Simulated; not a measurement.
**BGeH+ (doublet): one geometry, many settings**

What do other methods and options give for BGeH+ (doublet) at this geometry, and how long do they take?

The runs use an electronic-structure code, Gaussian basis; the settings change from run to run.

8 further runs of the same task are left out: 1 that didn't finish, 7 set aside as unsound or not needed.

**1. What is computed**

The geometry is a PBE0/def2-TZVP stationary point (not a proven minimum) of the parent state, kept for this charge and spin. No spin-orbit coupling is included. The filled d shell of Ge may be among the frozen orbitals whatever the setting's name suggests; the logs give the count.

3 atoms, charge 1, spin multiplicity 2.

Atoms are counted from 1 here; the program's logs count them from 0.

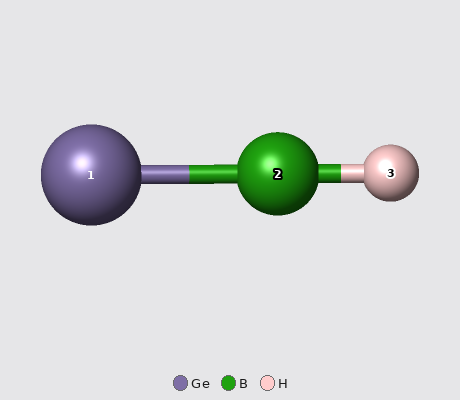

The structure; germanium purple, boron green, hydrogen pink; atoms are numbered from 1 in the order of the file.

**2. HF/6-31G***

in.yaml

```yaml
crystal:
  periodic: [false, false, false]
  atoms:
    - {symbol: Ge, position_ang: [0.000000, 0.000000, 1.704490]}
    - {symbol: B, position_ang: [0.000000, 0.000000, -0.258320]}
    - {symbol: H, position_ang: [0.000000, 0.000000, -1.446169]}
basis:
  gaussian: {orbitals: "6-31G*"}
total_charge: 1
magnetization: {spin_polarized: true, initial_magnetization: 1}
hamiltonian: {xc: hf}
accuracy: high
scf: {lower_state_search: light}
output: {orbitals: {seedname: orbitals}}
```

Started as:

```console
dft run in.yaml --threads 1 --pin off --events-out ev --progress --plain --max-ram 2393MiB
```

Standard output:

```text
Functional definition: HF
  name "HF"
  cite "Fock, Z. Phys. 61, 126 (1930) doi:10.1007/BF01340294"
  parent pbe
  exchange = exact_x
  correlation = 0
882 factors; integrals over basis functions are off by at most 3.5e-9 eV
mean field evaluation 1: about -57142.6351 eV, gradient 7.6e0 eV
mean field evaluation 2: about -57142.6611 eV, gradient 7.6e0 eV
mean field evaluation 4: about -57143.2361 eV, gradient 1.1e0 eV
mean field evaluation 8: about -57143.2443 eV, gradient 2.4e-3 eV
mean field evaluation 16: about -57143.2651 eV, gradient 3.3e-1 eV
mean field evaluation 32: about -57143.2410 eV, gradient 4.9e-1 eV
mean field evaluation 64: about -57136.7282 eV, gradient 1.3e1 eV
mean field evaluation 96: about -57143.2441 eV, gradient 5.3e-2 eV
mean field -57143.26865825 eV, -2099.9763900922 hartree, gradient 1.6e-8 eV, S^2 0.988940; 3 other end points of the search recorded, 0 dependent functions left out
reference -57143.26865825 eV, -2099.9763900922 hartree; 19, 18 occupied and 33, 34 virtual orbitals, 882 factors
Total energy: -57143.26865825 eV, -2099.9763900922 hartree
```

Run time: 1.8 s. Hardware: 1 thread of Arm Neoverse V2, shared host.

From the report: ⟨S²⟩ of the determinant 0.989 (pure doublet: 0.75).

**3. MP2 on UHF/aug-cc-pVDZ**

in.yaml

```yaml
crystal:
  periodic: [false, false, false]
  atoms:
    - {symbol: Ge, position_ang: [0.000000, 0.000000, 1.704490]}
    - {symbol: B, position_ang: [0.000000, 0.000000, -0.258320]}
    - {symbol: H, position_ang: [0.000000, 0.000000, -1.446169]}
basis:
  gaussian: {orbitals: aug-cc-pVDZ}
total_charge: 1
magnetization: {spin_polarized: true, initial_magnetization: 1}
hamiltonian: {pseudopotentials: {relativity: scalar}}
correlation: {method: mp2, electrons: outside_noble_gas}
output: {forces: true}
```

Same command.

Standard output:

```text
Functional definition: HF
  name "HF"
  cite "Fock, Z. Phys. 61, 126 (1930) doi:10.1007/BF01340294"
  parent pbe
  exchange = exact_x
  correlation = 0
725 factors; integrals over basis functions are off by at most 8.6e-4 eV
mean field evaluation 1: about -57615.3353 eV, gradient 9.2e0 eV
mean field evaluation 2: about -57615.3356 eV, gradient 9.2e0 eV
mean field evaluation 4: about -57616.2709 eV, gradient 8.5e-1 eV
mean field evaluation 8: about -57616.2810 eV, gradient 6.9e-4 eV
mean field evaluation 16: about -57616.2995 eV, gradient 3.3e-5 eV
mean field evaluation 32: about -57616.2810 eV, gradient 2.5e-5 eV
mean field evaluation 64: about -57616.1611 eV, gradient 1.3e0 eV
mean field -57616.29950046 eV, -2117.3599529115 hartree, gradient 1.3e-6 eV, S^2 0.963781; 9 other end points of the search recorded, 0 dependent functions left out
15 core orbitals not correlated: weight in the atoms' cores, before any rotation towards them, 1.000 or more for the frozen orbitals, at most 0.000 for the correlated occupied ones
reference -57616.29950046 eV, -2117.3599529115 hartree; 4, 3 occupied and 49, 50 virtual orbitals, 725 factors
second order -2.75800282 eV of doubles, -0.00000000 eV of singles
the calculation of the forces begins
WARN: the results are in doubt because the forces break the atoms' symmetry
Total energy: -57619.05750328 eV, -2117.4613076456 hartree
Relativity: scalar
Atom 0 at     0.000000     0.000000     1.704490 Å, force    -0.000000     0.008055     2.961950 eV/Å
Atom 1 at     0.000000     0.000000    -0.258320 Å, force     0.000000    -0.021365    -2.933224 eV/Å
Atom 2 at     0.000000     0.000000    -1.446169 Å, force    -0.000000     0.013310    -0.028726 eV/Å
Dipole moment:    -0.000000     0.001400    -0.644224 e Å
In doubt: the forces break the atoms' symmetry
```

It took 4.1 s on 1 thread of Arm Neoverse V2, shared host.

From the report: ⟨S²⟩ of the determinant 0.964 (pure doublet: 0.75). The program marks this result as in doubt; its last lines say why.

**4. NEVPT4(SD)(1,3)/6-31G**

in.yaml

```yaml
crystal:
  periodic: [false, false, false]
  atoms:
    - {symbol: Ge, position_ang: [0.000000, 0.000000, 1.704490]}
    - {symbol: B, position_ang: [0.000000, 0.000000, -0.258320]}
    - {symbol: H, position_ang: [0.000000, 0.000000, -1.446169]}
basis:
  gaussian: {orbitals: 6-31G, point_charges: [{charge: 1.00, position_ang: [4.238, 0.588, -0.174]}]}
total_charge: 1
magnetization: {spin_polarized: false, initial_magnetization: 1}
correlation: {method: fic_nevpt4_sd, electrons: outside_noble_gas, active_space: {window: {electrons: 1, orbitals: 3}}}
```

The command is unchanged.

Standard output:

```text
Functional definition: HF
  name "HF"
  cite "Fock, Z. Phys. 61, 126 (1930) doi:10.1007/BF01340294"
  parent pbe
  exchange = exact_x
  correlation = 0
408 factors; integrals over basis functions are off by at most 3.9e-4 eV
mean field evaluation 1: about -57137.9024 eV, gradient 9.1e0 eV
mean field evaluation 2: about -57137.9035 eV, gradient 9.1e0 eV
mean field evaluation 4: about -57138.3797 eV, gradient 9.1e-1 eV
mean field evaluation 8: about -57138.3864 eV, gradient 2.0e-3 eV
mean field evaluation 16: about -57138.3863 eV, gradient 5.8e-2 eV
mean field evaluation 32: about -57138.3847 eV, gradient 1.9e-1 eV
mean field -57138.38638507 eV, -2099.7969698619 hartree, gradient 9.8e-7 eV, S^2 0.750000; 5 other end points of the search recorded, 0 dependent functions left out
reference -57138.38638507 eV, -2099.7969698619 hartree; 19, 18 occupied and 21, 22 virtual orbitals, 408 factors
state -57138.38638507 eV, -2099.7969698619 hartree
state -57138.38638507 eV, -2099.7969698619 hartree; corrected -57140.80858107 eV, -2099.8859839232 hartree
WARN: 2 active orbitals are nearly empty or full. The corrections depend on them more than the energy does, and are more stable in an active space without them
Total energy: -57140.80858107 eV, -2099.8859839232 hartree
```

Run time: 1.7 s. Hardware: 1 thread of Arm Neoverse V2, shared host.

From the report: 3 determinants; active occupations 1.00, 0.00, 0.00. The report marks this result as in doubt.

**5. CASSCF(3,4)/6-31G**

in.yaml

```yaml
crystal:
  periodic: [false, false, false]
  atoms:
    - {symbol: Ge, position_ang: [0.000000, 0.000000, 1.704490]}
    - {symbol: B, position_ang: [0.000000, 0.000000, -0.258320]}
    - {symbol: H, position_ang: [0.000000, 0.000000, -1.446169]}
basis:
  gaussian: {orbitals: 6-31G}
total_charge: 1
magnetization: {spin_polarized: false, initial_magnetization: 1}
correlation: {active_space: {window: {electrons: 3, orbitals: 4}}}
scf: {lower_state_search: off}
```

Same command.

Standard output:

```text
Functional definition: HF
  name "HF"
  cite "Fock, Z. Phys. 61, 126 (1930) doi:10.1007/BF01340294"
  parent pbe
  exchange = exact_x
  correlation = 0
these checks for a lower state are left out or cut short: stability, starts, cluster_reference, orbital_swaps, neighbouring_geometries, increment
408 factors; integrals over basis functions are off by at most 3.9e-4 eV
mean field evaluation 1: about -57141.0277 eV, gradient 8.8e0 eV
mean field evaluation 2: about -57141.0289 eV, gradient 8.8e0 eV
mean field evaluation 4: about -57141.4761 eV, gradient 8.6e-1 eV
mean field evaluation 8: about -57141.4815 eV, gradient 1.3e-3 eV
mean field -57141.48147662 eV, -2099.9107123786 hartree, gradient 3.0e-6 eV, S^2 0.750000; 0 other end points of the search recorded, 0 dependent functions left out
reference -57141.48147662 eV, -2099.9107123786 hartree; 19, 18 occupied and 21, 22 virtual orbitals, 408 factors
state -57142.03904030 eV, -2099.9312024660 hartree
Total energy: -57142.03904030 eV, -2099.9312024660 hartree
Checks for a lower state left out: stability, starts, cluster_reference, orbital_swaps, neighbouring_geometries, increment
```

It took 0.39 s on 1 thread of Arm Neoverse V2, shared host.

From the report: 24 determinants; active occupations 1.93, 1.00, 0.05, 0.02.

**6. HF/def2-SVP**

Changes to in.yaml since step 5:

```diff
@@ -7,6 +7,7 @@
 basis:
-  gaussian: {orbitals: 6-31G}
+  gaussian: {orbitals: def2-SVP}
 total_charge: 1
 magnetization: {spin_polarized: false, initial_magnetization: 1}
-correlation: {active_space: {window: {electrons: 3, orbitals: 4}}}
-scf: {lower_state_search: off}
+hamiltonian: {xc: hf}
+accuracy: high
+output: {forces: true, orbitals: {seedname: orbitals}}
```

The command is unchanged.

Standard output:

```text
Functional definition: HF
  name "HF"
  cite "Fock, Z. Phys. 61, 126 (1930) doi:10.1007/BF01340294"
  parent pbe
  exchange = exact_x
  correlation = 0
894 factors; integrals over basis functions are off by at most 4.6e-9 eV
mean field evaluation 1: about -57142.4940 eV, gradient 1.1e1 eV
mean field evaluation 2: about -57142.5166 eV, gradient 1.1e1 eV
mean field evaluation 4: about -57143.1652 eV, gradient 9.6e-1 eV
mean field evaluation 8: about -57143.1712 eV, gradient 1.6e-1 eV
mean field evaluation 16: about -57143.1716 eV, gradient 1.5e-8 eV
mean field -57143.17158624 eV, -2099.9728227616 hartree, gradient 1.5e-8 eV, S^2 0.750000; 0 other end points of the search recorded, 0 dependent functions left out
the calculation of the forces begins
reference -57143.17158624 eV, -2099.9728227616 hartree; 19, 18 occupied and 32, 33 virtual orbitals, 894 factors
Total energy: -57143.17158624 eV, -2099.9728227616 hartree
Atom 0 at     0.000000     0.000000     1.704490 Å, force    -0.000000     0.000000     2.210452 eV/Å
Atom 1 at     0.000000     0.000000    -0.258320 Å, force     0.000000    -0.000000    -2.381222 eV/Å
Atom 2 at     0.000000     0.000000    -1.446169 Å, force    -0.000000     0.000000     0.170769 eV/Å
Dipole moment:     0.000000    -0.000000    -0.643630 e Å
```

It took 0.84 s on 1 thread of Arm Neoverse V2, shared host.

**7. CCSD on UHF/6-31G***

in.yaml

```yaml
crystal:
  periodic: [false, false, false]
  atoms:
    - {symbol: Ge, position_ang: [0.000000, 0.000000, 1.704490]}
    - {symbol: B, position_ang: [0.000000, 0.000000, -0.258320]}
    - {symbol: H, position_ang: [0.000000, 0.000000, -1.446169]}
basis:
  gaussian: {orbitals: "6-31G*"}
total_charge: 1
magnetization: {spin_polarized: true, initial_magnetization: 1}
correlation: {method: ccsd, electrons: outside_noble_gas, diis_vectors: 1}
accuracy: high
scf: {lower_state_search: light}
```

The command is unchanged.

Standard output:

```text
Functional definition: HF
  name "HF"
  cite "Fock, Z. Phys. 61, 126 (1930) doi:10.1007/BF01340294"
  parent pbe
  exchange = exact_x
  correlation = 0
882 factors; integrals over basis functions are off by at most 3.5e-9 eV
mean field evaluation 1: about -57142.6351 eV, gradient 7.6e0 eV
mean field evaluation 2: about -57142.6611 eV, gradient 7.6e0 eV
mean field evaluation 4: about -57143.2361 eV, gradient 1.1e0 eV
mean field evaluation 8: about -57143.2443 eV, gradient 2.4e-3 eV
mean field evaluation 16: about -57143.2651 eV, gradient 3.3e-1 eV
mean field evaluation 32: about -57143.2144 eV, gradient 2.7e-1 eV
mean field evaluation 64: about -57143.2443 eV, gradient 2.8e-7 eV
mean field evaluation 96: about -57142.6614 eV, gradient 7.6e0 eV
mean field evaluation 128: about -57143.2443 eV, gradient 7.4e-4 eV
mean field evaluation 160: about -57141.7595 eV, gradient 4.5e-1 eV
mean field evaluation 192: about -57141.8127 eV, gradient 1.7e-4 eV
mean field evaluation 224: about -57140.9133 eV, gradient 9.7e-1 eV
mean field evaluation 256: about -57140.8547 eV, gradient 2.3e-3 eV
mean field evaluation 288: about -57141.7823 eV, gradient 2.3e-1 eV
mean field evaluation 320: about -57141.8067 eV, gradient 1.5e-1 eV
mean field evaluation 352: about -57140.8629 eV, gradient 5.6e-1 eV
mean field evaluation 384: about -57140.8547 eV, gradient 4.2e-4 eV
mean field evaluation 416: about -57141.7748 eV, gradient 2.1e-1 eV
mean field evaluation 448: about -57141.6849 eV, gradient 4.5e-1 eV
mean field evaluation 480: about -57140.7392 eV, gradient 3.4e0 eV
mean field -57143.26865825 eV, -2099.9763900922 hartree, gradient 1.6e-8 eV, S^2 0.988940; 10 other end points of the search recorded, 0 dependent functions left out
determinant -57143.26865825 eV, -2099.9763900922 hartree, with singles and doubles -57146.76365017 eV, -2100.1048286761 hartree
determinant -57141.81270861 eV, -2099.9228849295 hartree, with singles and doubles -57145.33536844 eV, -2100.0523402905 hartree
determinant -57141.69236878 eV, -2099.9184625224 hartree, with singles and doubles -57145.28046974 eV, -2100.0503228007 hartree
determinant -57140.85471464 eV, -2099.8876793007 hartree, with singles and doubles -57144.73305553 eV, -2100.0302056996 hartree
determinant -57143.24428258 eV, -2099.9754943025 hartree, with singles and doubles -57146.79627721 eV, -2100.1060276976 hartree
determinant -57143.26865825 eV, -2099.9763900922 hartree, with singles and doubles -57146.77850185 eV, -2100.1053744651 hartree
determinant -57143.24428258 eV, -2099.9754943025 hartree, with singles and doubles -57146.78741631 eV, -2100.1057020657 hartree
15 core orbitals not correlated: weight in the atoms' cores, before any rotation towards them, 1.000 or more for the frozen orbitals, at most 0.000 for the correlated occupied ones
reference -57143.24428258 eV, -2099.9754943025 hartree; 4, 3 occupied and 33, 34 virtual orbitals, 882 factors
second order -2.72040765 eV of doubles, -0.00000000 eV of singles
cycle   1  -3.54313256 eV  change    1.2e-6 eV  update   2.8e-6
cycle   2  -3.54313184 eV  change    7.2e-7 eV  update   1.7e-6
cycle   3  -3.54313160 eV  change    2.4e-7 eV  update   6.8e-7
cycle   4  -3.54313166 eV  change   -6.2e-8 eV  update   3.1e-7
cycle   5  -3.54313172 eV  change   -5.8e-8 eV  update   1.9e-7
cycle   6  -3.54313176 eV  change   -4.4e-8 eV  update   1.2e-7
cycle   7  -3.54313180 eV  change   -3.8e-8 eV  update   7.5e-8
cycle   8  -3.54313183 eV  change   -2.9e-8 eV  update   4.6e-8
cycle   9  -3.54313182 eV  change    1.6e-8 eV  update   3.2e-8
cycle  10  -3.54313181 eV  change    4.8e-9 eV  update   2.7e-8
cycle  11  -3.54313187 eV  change   -5.8e-8 eV  update   8.5e-8
cycle  12  -3.54313186 eV  change    4.3e-9 eV  update   3.5e-8
cycle  13  -3.54313185 eV  change    1.2e-8 eV  update   1.5e-8
cycle  14  -3.54313184 eV  change    8.3e-9 eV  update   7.1e-9
cycle  15  -3.54313184 eV  change    2.9e-9 eV  update   3.0e-9
cycle  16  -3.54313184 eV  change   1.4e-10 eV  update   1.2e-9
cycle  17  -3.54313184 eV  change  -2.0e-10 eV  update  5.5e-10
Total energy: -57146.78741442 eV, -2100.1057019961 hartree
```

Run time: 7.5 s. Hardware: 1 thread of Arm Neoverse V2, shared host.

From the report: ⟨S²⟩ of the determinant 0.757 (pure doublet: 0.75); correlation -3.5431 eV; T1 0.013; largest double amplitude 0.08.

**8. The runs in one table**

 † marks a result that the program doubts.

| level | correlated | functions | energy (eV) | time |
| --- | --- | --- | --- | --- |
| HF/6-31G* |  | 52 | -57143.2687 | 1.8 s |
| MP2 on UHF/aug-cc-pVDZ (relativity set) † | outside noble gas | 68 | -57619.0575 | 4.1 s |
| NEVPT4(SD)(1,3)/6-31G (beside a point charge) † | outside noble gas | 40 | -57140.8086 | 1.7 s |
| CASSCF(3,4)/6-31G |  | 40 | -57142.0390 | 0.39 s |
| HF/def2-SVP |  | 51 | -57143.1716 | 0.84 s |
| CCSD on UHF/6-31G* | outside noble gas | 52 | -57146.7874 | 7.5 s |

**9. What came out**

| quantity | value |
| --- | --- |
| runs | 6 |
| quickest | CASSCF(3,4)/6-31G, 0.39 s |
| slowest | CCSD on UHF/6-31G*, 7.5 s |

What this shows: Total energies in different bases, with other cores or another treatment of relativity can't be set against each other. CCSD on UHF/6-31G* took 19 times as long as CASSCF(3,4)/6-31G; the jobs differ in more than the method.
